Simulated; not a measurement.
# How many bands does the GW gap of CaSnO3 (R-3) need?, part 2 of 2

Aim: see how the G0W0 gap of CaSnO3 (R-3) on LDA moves with empty bands and screening cutoff, and what each rung costs.

G0W0 on LDA, plane waves, PAW. Known limits of the many-body steps: not at the basis limit; no spin-orbit coupling.

So far. Step 2 (396 empty bands, screening to 120 eV): The gap on the mesh goes from 3.27 eV to 5.09 eV, a correction of +1.82 eV. Between the two edge states, bare exchange in place of the xc potential would open the gap by 9.77 eV, and correlation takes back 7.96 eV.

### Step 3. 853 empty bands, screening to 200 eV

Another rung: the empty bands reach about as high as the screening cutoff, so the two stay in balance.

File input.yaml:

```yaml
crystal:
  lattice:
    - [2.7435189152, 1.5839713842, 5.0955018022]
    - [-2.7435189152, 1.5839713842, 5.0955018022]
    - [0.0, -3.1679427685, 5.0955018022]
  atoms:
    - { symbol: Ca, position: [0.633, 0.633, 0.633] }
    - { symbol: Ca, position: [0.367, 0.367, 0.367] }
    - { symbol: Sn, position: [0.8447, 0.8447, 0.8447] }
    - { symbol: Sn, position: [0.1553, 0.1553, 0.1553] }
    - { symbol: O, position: [0.8, 0.04, 0.447] }
    - { symbol: O, position: [0.04, 0.447, 0.8] }
    - { symbol: O, position: [0.447, 0.8, 0.04] }
    - { symbol: O, position: [0.2, 0.96, 0.553] }
    - { symbol: O, position: [0.96, 0.553, 0.2] }
    - { symbol: O, position: [0.553, 0.2, 0.96] }
kpoints:
  mp_grid: { grid: [4, 4, 4] }
hamiltonian:
  xc: lda
  pseudopotentials: { kind: paw, source: dft }
scf:
  occupations: { method: fixed }
gw:
  n_empty_bands: 853
  ecut_chi: 200
  qp_bands: [v2, c2]
  qp_kpoints: band_edges
  screening: { model: contour_deformation }
```

Launch:

```sh
> dft run input.yaml --threads 3 --pin off --max-ram 64512MiB --backend cuda --events-out ev --progress --plain --runs-dir out --devices 1 --max-vram 24GiB  # rebuilt from the run's record
```

Numbers of over 12 decimals in the logs are rounded to 6 here.

Log:

```text
GPUs: using 1 of 1 available (devices: 1).
[...]
GPU FFT provider: cuFFT
GPU libraries: cuBLAS 13.8.2, cuFFT 12.4.0, cuSOLVER 12.3.4
Crystal: 10 atoms, lattice volume = 132.860 Å³
Basis set: ecut = 930 eV, 8575 PW (Γ)
Bands: 60, of which v1, the nominal top of the filled ones, is band 50 counted from 1 (49 counted from 0)
Symmetry: 6 space group operations
[...]
k-points: 14 of 64
[...]
GPU buffer pool allocated for 373248 grid points (all kernels)
[...]
SCF iter   1: F=—  HF=-26049.722674 eV  |F-HF|=—  |Δ(HF+E_count)|=         —  Δρ=7.78e-2  dr2=1.11e1  ethr=3.10e-3  ⟨swp⟩=6.1  Hψ=3127  notcnv=0  defer=101
[...]
SCF iter   9: F=-26045.913703 eV  HF=-26045.913703 eV  |F-HF|=1.54e-9  |Δ(HF+E_count)|=   4.87e-8  Δρ=4.79e-6  dr2=3.46e-8  ethr=1.00e-10  ⟨swp⟩=13.9  Hψ=4618  notcnv=0
SCF 1 converged in 9 iterations: F = -26045.913703 eV  dr2 = 3.46e-8
[...]
NSCF: frozen V_eff on 14 k-points
[...]
G₀W₀ screening: q 1/14
[... further progress lines ...]
[...]
SCF converged after 9 iterations
Free energy (F): -26045.913703 eV
[...]
Internal energy: -26045.913703 eV  (E = F + TS)
E sigma→0 (E₀):  -26045.913703 eV
Fermi energy:    8.224944 eV
[...]
--- Band table (eV; the first three rows and the last of 14) ---
  k-point 0: bands = [... 46 lower, 7.8571, 7.8758, 7.9063, 7.9063, 11.4958, 14.7179, 14.9512, 14.9512, ... 6 higher]
  k-point 1: bands = [... 46 lower, 7.8444, 7.9195, 8.0037, 8.1161, 12.5310, 14.4660, 14.6588, 14.7778, ... 6 higher]
  k-point 2: bands = [... 46 lower, 7.8914, 8.0015, 8.0269, 8.0428, 13.7754, 14.2844, 14.7201, 14.7441, ... 6 higher]
  k-point 13: bands = [... 46 lower, 8.0184, 8.0184, 8.0241, 8.0241, 12.8956, 14.6157, 15.1373, 15.1373, ... 6 higher]
[...]
0    49      7.9063   -25.9216     4.1182   -20.8055  0.7592     6.8950     6.9084  root
     0    50      7.9063   -25.9216     4.1182   -20.8055  0.7592     6.8950     6.9084  root
     0    51     11.4958   -11.4258    -3.6179   -16.0001  0.8269    12.4579    12.4522  root
     0    52     14.7179    -7.6402    -5.1796   -14.6080  0.8132    16.5478    16.5061  root
     1    49      8.0037   -25.8926     4.2223   -20.6625  0.7570     6.9819     6.9959  root
     1    50      8.1161   -26.2845     4.1241   -21.1762  0.7590     7.1192     7.1319  root
     1    51     12.5310   -12.7011    -3.6895   -17.4527  0.8154    13.6010    13.5930  root
     1    52     14.4660    -7.4388    -5.0078   -14.1284  0.8195    16.1816    16.1478  root
[...]
13    49      8.0241   -26.3061     4.1868   -21.1231  0.7581     7.0146     7.0279  root
    13    50      8.0241   -26.3061     4.1868   -21.1231  0.7581     7.0146     7.0279  root
    13    51     12.8956   -13.6684    -3.9616   -18.8404  0.8107    14.1173    14.1059  root
    13    52     14.6157   -10.6665    -4.0931   -15.8763  0.8129    15.7447    15.7323  root
```

Wall time 2.1 min (1 × NVIDIA H100 80GB HBM3 (shared by 3 runs) with 3 threads of AMD EPYC 7R13 (Zen 3), shared host); peak memory 5.1 GiB.

This step gave:

```
bands summed                                 : 903
RPA ε∞ on this mesh (eigenvalues)            : 3.399, 3.781, 3.781
plane waves in the screening matrix          : 851
q-points in the mesh                         : 64
G0W0 gap on the mesh                         : 5.238 eV
k of the valence top                         : 0, 0.25, 0.25
k of the conduction bottom                   : 0, 0, 0
starting gap on the mesh                     : 3.271 eV
Z at the valence top                         : 0.7585
Z at the conduction bottom                   : 0.8269
least direct G0W0 gap on the computed points : 5.544 eV
```

Against the run with 4×4×4 mesh, 396 empty bands, screening to 120 eV, hard PAW files, the gap moves by +0.14 eV.

### Step 4. 1567 empty bands, screening to 300 eV

input.yaml: that of step 3 with these lines changed.

```diff
@@ -24,4 +24,4 @@
 gw:
-  n_empty_bands: 853
-  ecut_chi: 200
+  n_empty_bands: 1567
+  ecut_chi: 300
   qp_bands: [v2, c2]
```

Log:

```text
GPUs: using 1 of 1 available (devices: 1).
[...]
GPU FFT provider: cuFFT
GPU libraries: cuBLAS 13.8.2, cuFFT 12.4.0, cuSOLVER 12.3.4
Crystal: 10 atoms, lattice volume = 132.860 Å³
Basis set: ecut = 930 eV, 8575 PW (Γ)
Bands: 60, of which v1, the nominal top of the filled ones, is band 50 counted from 1 (49 counted from 0)
Symmetry: 6 space group operations
[...]
k-points: 14 of 64
[...]
1    52     14.4660    -7.4388    -5.1023   -14.1284  0.8190    16.0830    16.0532  root
[...]
13    49      8.0241   -26.3061     4.0015   -21.1231  0.7562     6.8234     6.8426  root
    13    50      8.0241   -26.3061     4.0015   -21.1231  0.7562     6.8234     6.8426  root
    13    51     12.8956   -13.6684    -4.1120   -18.8404  0.8095    13.9641    13.9556  root
    13    52     14.6157   -10.6665    -4.2154   -15.8763  0.8120    15.6197    15.6101  root
[key lines of the parts left out:]
SCF converged after 9 iterations
Free energy (F): -26045.913703 eV
Fermi energy:    8.224944 eV
```

The job ended after 5 min (1 × NVIDIA H100 80GB HBM3 (shared by 3 runs) with 3 threads; peak memory 11 GiB).

Numbers from this step:

```
bands summed                                 : 1617
RPA ε∞ on this mesh (eigenvalues)            : 3.393, 3.773, 3.773
plane waves in the screening matrix          : 1581
G0W0 gap on the mesh                         : 5.308 eV
k of the valence top                         : 0, 0.25, 0.25
k of the conduction bottom                   : 0, 0, 0
starting gap on the mesh                     : 3.271 eV
least direct G0W0 gap on the computed points : 5.606 eV
```

Against the run with 4×4×4 mesh, 853 empty bands, screening to 200 eV, hard PAW files, the gap moves by +0.07 eV.

### Step 5. Convergence and cost

Times are wall times on 1 × NVIDIA H100 80GB HBM3 (shared by 3 runs) with 3 threads of AMD EPYC 7R13 (Zen 3), shared host, good to a factor of about two.

```
 mesh     files            frequency  bands summed  cutoff (eV)  start (eV)  G0W0 (eV)     time  host memory (GiB)
4×4×4  hard PAW  contour deformation           446          120       3.271      5.094     53 s                2.6
4×4×4  hard PAW  contour deformation           903          200       3.271      5.238  2.1 min                5.1
4×4×4  hard PAW  contour deformation          1617          300       3.271      5.308    5 min                 11
```

How the two edges are built up, in eV (the quasiparticle level is the starting level plus Σx plus Σc less Vxc):

```
       run               edge  start      Σx     Σc     Vxc     Z     QP
 446 bands        valence top   8.21  -26.34   4.49  -21.14  0.76   7.50
 446 bands  conduction bottom  11.50  -11.43  -3.47  -16.00  0.83  12.60
 903 bands        valence top   8.21  -26.34   4.20  -21.14  0.76   7.21
 903 bands  conduction bottom  11.50  -11.43  -3.62  -16.00  0.83  12.45
1617 bands        valence top   8.21  -26.34   4.01  -21.14  0.76   7.02
1617 bands  conduction bottom  11.50  -11.43  -3.74  -16.00  0.83  12.33
```

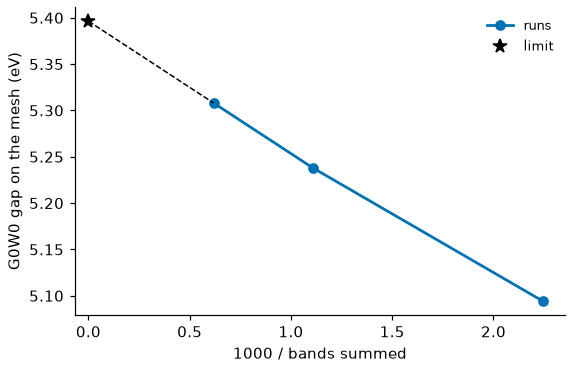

The gap against one over the number of bands; the dashed line carries the two highest rungs to the limit.

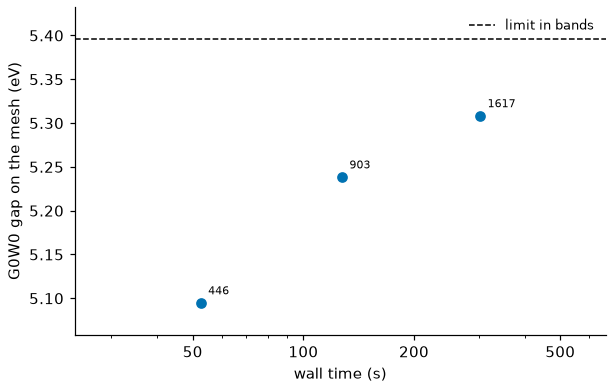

Result against wall time.

### Step 6. Summary of results

| Quantity | Value |
| --- | --- |
| 446 bands, 120 eV | 5.094 eV |
| 903 bands, 200 eV | 5.238 eV |
| 1617 bands, 300 eV | 5.308 eV |
| estimated limit in bands and cutoff | 5.40 eV |
| mesh and start | 4×4×4, LDA |

A line in one over the bands through the two highest rungs gives 5.40 eV, +0.09 eV from the top rung; the pair below gives 5.38 eV, in fair agreement. The rungs stand 0.30 eV (446 bands), 0.16 eV (903 bands) and 0.09 eV (1617 bands) from it. From 446 to 1617 bands the gap moves by +0.21 eV while the time grows 5.8-fold. Σc changes by −0.48 eV at the valence top and −0.26 eV at the conduction bottom, so both edges matter. The cheapest rung within 0.1 eV of this estimate is that with 1617 bands (5 min). Gaps are over the mesh's points; an edge off the mesh would be missed. The many-body steps are scalar-relativistic: spin-orbit coupling is not in them.

[Paths, hosts, dates, memory and timing lines, banners, echoed tables and standing remarks are left out of the program output.]

[Logs are printed without paths, hosts, clocks, repeated set-up lines and the standing remarks that a program may print on its own settings, such as how far it seeks lower states.]

[Runs of the session that timed out or met a known fault of the program may be left out.]

[Cells called generated may have been cut or substituted from an entry of the Crystallography Open Database or the Materials Project.]

[Hosts, paths, dates, database ids (printed as entryN), source tags and the programs' standing remarks are cut or masked in the printed files.]
